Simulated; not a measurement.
**MnSi: optical spectrum from first principles**

What colour and refractive index does MnSi have at this level of theory? The cell comes from an older database entry, whose edges can differ from later determinations, mostly by under a per cent.

Program: an electronic-structure code. Level of theory: DFT, PBE, plane-wave PAW, default files, scalar-relativistic, independent-particle optical response without local fields. Results are calculated unless marked as measured.

The database entry behind the starting cell differs from later determinations by our own check (0.1 to 0.3 % short, probably kX units), so it need not match the best structure at ambient conditions.

**1. Set-up**

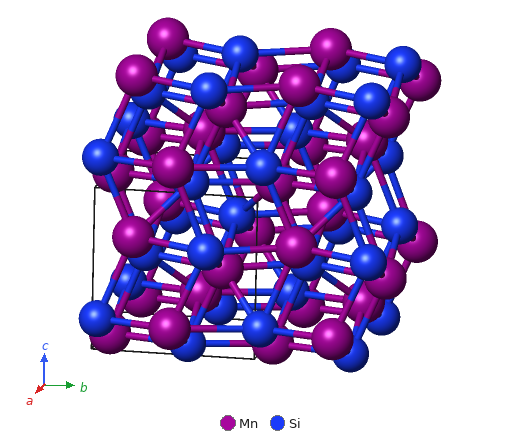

The starting structure, seen slightly off an axis (manganese purple, silicon blue). 2×2×2 cells are drawn.

**2. Ground state and bands**

First the ground state: is it a metal or has it a gap?

This step: DFT, PBE, plane-wave PAW, default files, scalar-relativistic, ground state.

input.yaml

```yaml
crystal:
  lattice:
    - [4.548, 0.0, 0.0]
    - [0.0, 4.548, 0.0]
    - [0.0, 0.0, 4.548]
  atoms:
    - { symbol: Mn, position: [0.862, 0.638, 0.362], spin: 4.0 }
    - { symbol: Mn, position: [0.638, 0.362, 0.862], spin: 4.0 }
    - { symbol: Mn, position: [0.362, 0.862, 0.638], spin: 4.0 }
    - { symbol: Mn, position: [0.138, 0.138, 0.138], spin: 4.0 }
    - { symbol: Si, position: [0.154, 0.346, 0.654] }
    - { symbol: Si, position: [0.346, 0.654, 0.154] }
    - { symbol: Si, position: [0.654, 0.154, 0.346] }
    - { symbol: Si, position: [0.846, 0.846, 0.846] }
magnetization:
  spin_polarized: true
kpoints:
  mp_grid: { grid: [5, 5, 5] }
  band_path:
    path:
      - [[0.0, 0.0, 0.0], [0.0, 0.5, 0.0], [0.5, 0.5, 0.0], [0.0, 0.0, 0.0], [0.5, 0.5, 0.5], [0.0, 0.5, 0.0]]
      - [[0.5, 0.5, 0.0], [0.5, 0.5, 0.5]]
    npoints: 10
scf:
  occupations: { method: fermi_dirac, width: 0.05 }
  n_extra_bands: 20
hamiltonian:
  xc: pbe
  pseudopotentials: { kind: paw }
output:
  forces: true
  stress: true
  populations: true
  write_bands: true
  write_density: true
  write_potential: true
  elf: true
  volumetric_format: npy
```

On the command line:

```bash
$ dft run input.yaml --threads 4 --pin off --max-ram 8192MiB --backend cpu --events-out ev --progress --plain --runs-dir out
```

Numbers of over 12 decimals in the logs are rounded to 6 here.

The program printed:

```text
scf.n_extra_bands = 20 over 38 filled bands (N_el = 76.0): the run solves 58 bands
Engine: dft, x86_64-unknown-linux-gnu
Pseudopotentials: kind: paw
Pseudopotential: Mn, paw, valence charge 15, recommended cutoff 420 eV (normal), Mn.paw
Pseudopotential: Si, paw, valence charge 4, recommended cutoff 420 eV (normal), Si.paw
Functional definition: PBE
  parameter kappa = 0.804
  parameter beta = 0.066725
  exchange = pbe_x(kappa = kappa, mu = beta*pi^2/3)
  correlation = pbe_c(beta = beta)
Crystal: 8 atoms, lattice volume = 94.072 Å³
Basis set: ecut = 420 eV, 1839 PW (Γ), exchange–correlation on 64×64×64 points (8 copies of the dense FFT grid, shifted against one another)
Bands: 58, of which v1, the nominal top of the filled ones, is band 38 counted from 1 (37 counted from 0)
Symmetry: 12 space group operations
Space group: P213 (ITA 198), of the structure as read, at distance tolerance 4.5e-5 Å
Magnetic group: BNS 198.9 (UNI 1511), of the structure as read, at distance tolerance 4.5e-5 Å
k-points: 11 of 125 (time reversal used)
Non-local potential: Mn, projectors of the file, l = 0: 3, l = 1: 2, l = 2: 3, l = 3: 1
Non-local potential: Si, projectors of the file, l = 0: 2, l = 1: 2, l = 2: 2
PAW form: soft (Blöchl's): semilocal exchange-correlation on the pseudo side does not see the compensation charge
PAW one-centre angular grid: Mn, 590 points (default); XC on 64 Gauss nodes
PAW one-centre angular grid: Si, 110 points (default); XC on 64 Gauss nodes
Initial density: superposition of atomic densities (chi_scale 0.1, normalization cell)
Starting moments: Σ|m| = 16 μB on 4 of 8 sites
Initial wavefunctions: pseudopotential atomic-orbital guess
Functional: x = pbe(κ = 0.804, μ = 0.219515), c = pbe(β = 0.066725)
SCF iter   1: F=—  HF=-18147.569176 eV  |F-HF|=—  |Δ(HF+E_count)|=         —  Δρ=2.52e-1 (↑2.52e-1 ↓1.48e-1)  dr2=1.03e1  dr2_m=3.39e1  M=4.074 μB ∫|m|=5.100 μB  β_m=0.30  ethr=3.10e-3  ⟨swp⟩=6.9  Hψ=5064  notcnv=0  defer=7
Mixer restart at iter 1: flushing history
preconditioner: auto → Kerker (q_TF=auto, 2.633 Å⁻¹)  [metal: Δε(μ)=0.091 eV  Ē_g=8.467 eV  σ=0.050 eV  W_gap=0.41  n_scr=26 (ndim 8)  ℏωp=25.4 eV  f_vac=0.000  D(μ)=3.68/eV (n_scr^D=26)]
spin=Collinear: Kerker preconditioning applied to the charge; magnetization (m = ρ↑ − ρ↓) channel mixes plain (no charge-response kernel on spin).
SCF iter   2: F=—  HF=-18138.501725 eV  |F-HF|=—  |Δ(HF+E_count)|=    9.07e0  Δρ=9.23e-2 (↑9.23e-2 ↓8.99e-2)  dr2=8.18e-1  dr2_m=6.96e0  M=6.400 μB ∫|m|=7.537 μB  β_m=0.40  ethr=3.10e-3  ⟨swp⟩=2.7  Hψ=2429  notcnv=0  defer=185
SCF iter   3: F=—  HF=-18140.799395 eV  |F-HF|=—  |Δ(HF+E_count)|=    2.30e0  Δρ=6.12e-2 (↑5.08e-2 ↓6.12e-2)  dr2=7.42e-1  dr2_m=2.62e0  M=5.869 μB ∫|m|=6.998 μB  β_m=0.57  ethr=1.08e-3  ⟨swp⟩=2.9  Hψ=1960  notcnv=0  defer=185
SCF iter   4: F=—  HF=-18142.350714 eV  |F-HF|=—  |Δ(HF+E_count)|=    1.55e0  Δρ=2.65e-2 (↑2.21e-2 ↓2.65e-2)  dr2=2.22e-1  dr2_m=4.77e-1  M=4.027 μB ∫|m|=4.941 μB  β_m=0.85  ethr=9.76e-4  ⟨swp⟩=3.0  Hψ=2325  notcnv=0  defer=178
SCF iter   5: F=—  HF=-18142.122971 eV  |F-HF|=—  |Δ(HF+E_count)|=   2.28e-1  Δρ=3.18e-2 (↑7.66e-3 ↓3.18e-2)  dr2=9.77e-1  dr2_m=2.16e-1  M=3.674 μB ∫|m|=4.219 μB  β_m=0.77  ethr=2.92e-4  ⟨swp⟩=3.5  Hψ=2605  notcnv=0  defer=187
SCF iter   6: F=—  HF=-18142.250946 eV  |F-HF|=—  |Δ(HF+E_count)|=   1.28e-1  Δρ=7.76e-3 (↑7.19e-3 ↓7.76e-3)  dr2=1.90e-1  dr2_m=5.01e-4  M=3.860 μB ∫|m|=4.514 μB  β_m=0.89  ethr=2.92e-4  ⟨swp⟩=2.9  Hψ=2063  notcnv=0  defer=194
SCF iter   7: F=—  HF=-18142.284803 eV  |F-HF|=—  |Δ(HF+E_count)|=   3.39e-2  Δρ=6.97e-3 (↑6.97e-3 ↓2.30e-3)  dr2=2.06e-2  dr2_m=1.78e-2  M=3.920 μB ∫|m|=4.612 μB  β_m=0.94  ethr=2.51e-4  ⟨swp⟩=2.0  Hψ=1695  notcnv=0  defer=194
SCF iter   8: F=—  HF=-18142.284992 eV  |F-HF|=—  |Δ(HF+E_count)|=   1.89e-4  Δρ=4.20e-3 (↑4.20e-3 ↓2.91e-3)  dr2=1.50e-3  dr2_m=1.07e-2  M=3.925 μB ∫|m|=4.612 μB  β_m=0.97  ethr=2.71e-5  ⟨swp⟩=2.3  Hψ=1852  notcnv=0  defer=190
SCF iter   9: F=—  HF=-18142.283914 eV  |F-HF|=—  |Δ(HF+E_count)|=   1.08e-3  Δρ=9.51e-4 (↑9.51e-4 ↓7.75e-4)  dr2=2.68e-5  dr2_m=6.29e-4  M=3.917 μB ∫|m|=4.585 μB  β_m=0.99  ethr=1.97e-6  ⟨swp⟩=1.7  Hψ=1633  notcnv=0  defer=190
SCF iter  10: F=—  HF=-18142.283856 eV  |F-HF|=—  |Δ(HF+E_count)|=   5.84e-5  Δρ=8.50e-5 (↑3.17e-5 ↓8.50e-5)  dr2=6.22e-6  dr2_m=2.10e-6  M=3.915 μB ∫|m|=4.576 μB  β_m=0.99  ethr=3.53e-8  ⟨swp⟩=2.3  Hψ=2036  notcnv=0  defer=190
SCF iter  11: F=—  HF=-18142.283835 eV  |F-HF|=—  |Δ(HF+E_count)|=   2.10e-5  Δρ=2.02e-5 (↑7.77e-6 ↓2.02e-5)  dr2=2.92e-7  dr2_m=1.37e-7  M=3.914 μB ∫|m|=4.575 μB  β_m=1.00  ethr=8.18e-9  ⟨swp⟩=2.0  Hψ=1537  notcnv=0  defer=190
SCF iter  12: F=—  HF=-18142.283835 eV  |F-HF|=—  |Δ(HF+E_count)|=   4.71e-9  Δρ=1.13e-6 (↑1.13e-6 ↓1.01e-6)  dr2=2.99e-9  dr2_m=5.00e-11  M=3.914 μB ∫|m|=4.575 μB  β_m=0.98  ethr=3.84e-10  ⟨swp⟩=2.3  Hψ=1680  notcnv=0  defer=190
SCF iter  13: F=-18142.283835 eV  HF=-18142.283835 eV  |F-HF|=1.72e-9  |Δ(HF+E_count)|=  2.84e-10  Δρ=7.66e-7 (↑7.66e-7 ↓7.31e-7)  dr2=1.89e-9  dr2_m=5.69e-12  M=3.914 μB ∫|m|=4.575 μB  ethr=3.94e-12  ⟨swp⟩=11.0  Hψ=7915  notcnv=0
SCF 1 converged in 13 iterations: F = -18142.283835 eV  dr2 = 1.89e-9
  greatest PAW one-centre occupation: 1.000 electrons in one spin orbital (limit 2), on the Mn atom at site 3 (counted from 0), in its partial waves of l = 0
NSCF: frozen V_eff on 62 k-points
SCF converged after 13 iterations
Magnetization: 3.9141 μB (39.9571 up, 36.0429 down)
Absolute magnetization: 4.5751 μB (∫|ρ↑−ρ↓|, with the PAW one-centre terms)
Spin contamination: 0.0734 ħ² per cell (⟨S²⟩ above its minimum at these occupations)
Per-site moments (μB) at R_I (Å): [(0.996904, 0.948829), (0.996904, 0.948829), (0.996904, 0.948829), (0.996904, 0.948829), (-0.042484, 0.948829), (-0.042484, 0.948829), (-0.042484, 0.948829), (-0.042484, 0.948829)]
Free energy (F): -18142.283835 eV
Harris-Foulkes:  -18142.283835 eV  (|F-HF|=1.72e-9)
Internal energy: -18142.250733 eV  (E = F + TS)
E sigma→0 (E₀):  -18142.267284 eV
Entropy (-TS):   -0.033102 eV (-4.138 meV/atom)
Fermi energy:    15.711707 eV
--- Per-component energies (eV) ---
  E_band       = -743.480536
  E_kinetic    = 1415.367166
  E_local      = -8606.453774  (includes V_loc(G=0)·N_el)
  E_nonlocal   = 1051.974207
  E_hartree    = 3691.154991
  E_xc         = -690.452041
  E_vxc        = -789.486535  (∫ρ·V_xc dr)
  E_paw        = -7245.448725  (= ΣΔE_a)
  E_vpaw       = -1197.186357  (= ΣTr[D̂ρ^β])
  E_aug_tail   = -0.000013  (compensation charges beyond the density's cutoff)
  E_ewald      = -7758.392544
  E_smearing   = -0.033102  (= −TS)
  E_closure    = -0.000000  (closes the sum)
  Σ components = -18142.283835   (vs F -18142.283835, Δ=0.00e0)
--- Forces (eV/Å), atoms counted from 1 ---
  atom   1  Mn     0.14692906    -0.14692906     0.14692906
  atom   2  Mn    -0.14692906     0.14692906     0.14692906
  atom   3  Mn     0.14692906     0.14692906    -0.14692906
  atom   4  Mn    -0.14692906    -0.14692906    -0.14692906
  atom   5  Si     0.05597921    -0.05597921     0.05597921
  atom   6  Si    -0.05597921     0.05597921     0.05597921
  atom   7  Si     0.05597921     0.05597921    -0.05597921
  atom   8  Si    -0.05597921    -0.05597921    -0.05597921
  max |Σ_I F_I| component: 1.11e-16 eV/Å
--- Stress (GPa, compression-positive) ---
       -4.512710       0.000000      -0.000000
        0.000000      -4.512710      -0.000000
       -0.000000       0.000000      -4.512710
  P = ⅓ Tr σ = -4.5127 GPa (-45.127 kbar)
--- Band table (eV; the first three rows and the last of 22) ---
  k-point 0 ↑: bands = [... 34 lower, 13.8202, 15.3275, 15.3275, 15.3275, 15.3871, 15.3871, 16.4453, 16.4453, ... 16 higher]
  k-point 1 ↑: bands = [... 34 lower, 14.1002, 15.0063, 15.1130, 15.3142, 15.4011, 15.6538, 16.1408, 16.3476, ... 16 higher]
  k-point 2 ↑: bands = [... 34 lower, 14.2307, 14.6024, 15.0601, 15.1561, 15.4930, 15.6460, 15.9564, 16.0992, ... 16 higher]
  k-point 10 ↓: bands = [... 34 lower, 15.6363, 15.7649, 15.8455, 15.9125, 16.0084, 16.0835, 16.8381, 16.8703, ... 16 higher]
--- Löwdin populations: 8 sites ---
  site symbol       q [e]    m [muB]
     0     Mn     14.6684     1.0841
     1     Mn     14.6684     1.0841
     2     Mn     14.6684     1.0841
     3     Mn     14.6684     1.0841
     4     Si      4.0962    -0.1031
     5     Si      4.0962    -0.1031
     6     Si      4.0962    -0.1031
     7     Si      4.0962    -0.1031
  spilling = 0.012389 (of n_electrons = 76.000000)
```

Wall time 25 s (4 threads of Intel Xeon at 2.50GHz (Skylake/Cascade Lake), shared host); peak memory 0.68 GiB; 89 s of CPU time.

The column dr2 measures how far the density is from self-consistency, as an energy; F and HF (Harris–Foulkes) agree once it is small.

Read-outs, printed or worked out from the files:

| Property | Result |
| --- | --- |
| free energy | -18142.2838 eV |
| Fermi energy | 15.71 eV |
| magnetization | 3.914 μB |
| absolute magnetization | 4.575 μB |
| site moments | 0.9969, 0.9969, 0.9969, 0.9969, -0.04248, -0.04248, -0.04248, -0.04248 μB |
| electrons | 76 |
| symmetry operations | 12 |
| pressure | -4.513 GPa |
| volume | 94.07 Å³ |
| gap on the path | 0 eV |

There are states at the Fermi level within the smearing, so the occupations stay smeared and the carriers get a Drude term. The cell is left with a pressure of -4.5 GPa and forces up to 0.25 eV/Å, as it stands unrelaxed at this level.

Both spins together. The electronic bands at the labelled points (eV, zero at the Fermi level; # counts the bands kept):

```tsv
point	#41	#42	#43	#44	#45	#46	#47	#48
Γ	-0.38	-0.33	-0.33	0.66	0.66	0.66	0.73	0.73
X	-0.40	-0.40	-0.14	-0.14	0.28	0.28	0.60	0.60
M	-0.58	-0.58	-0.48	-0.48	-0.25	-0.25	0.61	0.61
Γ	-0.38	-0.33	-0.33	0.66	0.66	0.66	0.73	0.73
R	0.08	0.08	0.08	0.08	0.24	0.24	0.24	0.24
X	-0.40	-0.40	-0.14	-0.14	0.28	0.28	0.60	0.60
jump to M	-0.58	-0.58	-0.48	-0.48	-0.25	-0.25	0.61	0.61
R	0.08	0.08	0.08	0.08	0.24	0.24	0.24	0.24
```

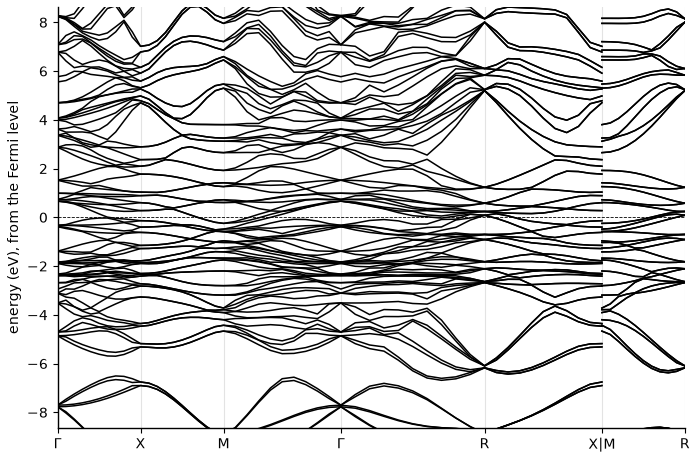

Electronic bands along the path.

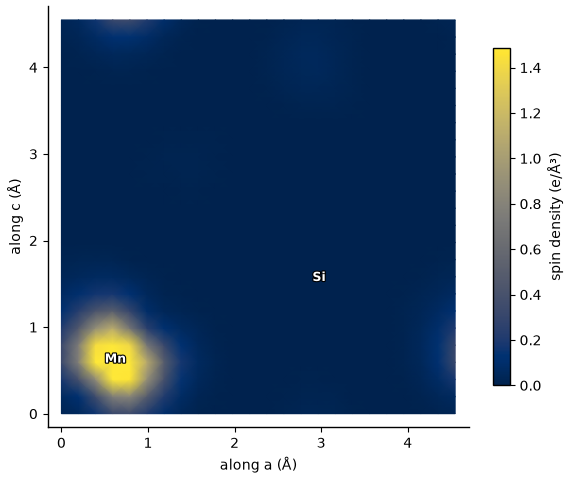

Spin density in the ac plane at fractional y = 0.138, with atoms of Mn and Si within 0.2 Å of it.

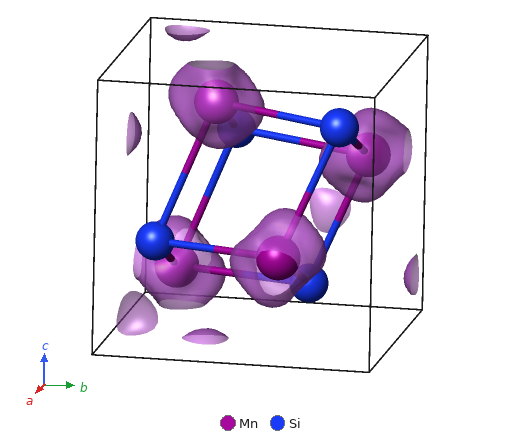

Surface of spin density = 0.16 e/Å³, which holds about 70 % of the integral of its size.

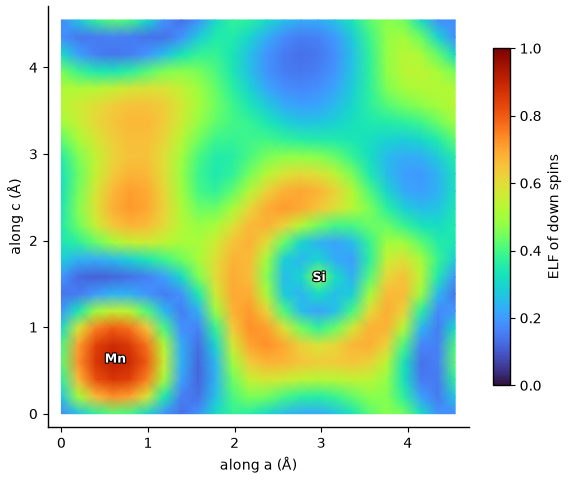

ELF of down spins in the ac plane at fractional y = 0.138, with atoms of Mn and Si within 0.2 Å of it. It is the smooth field of the valence electrons, not physical close to the nuclei.

(Part 1 of 2 ends here.)

[Logs are printed without paths, hosts, clocks, repeated set-up lines and the standing remarks that a program may print on its own settings, such as how far it seeks lower states.]

[Hosts, paths, dates, database ids (printed as entryN), source tags and the programs' standing remarks are cut or masked in the printed files.]
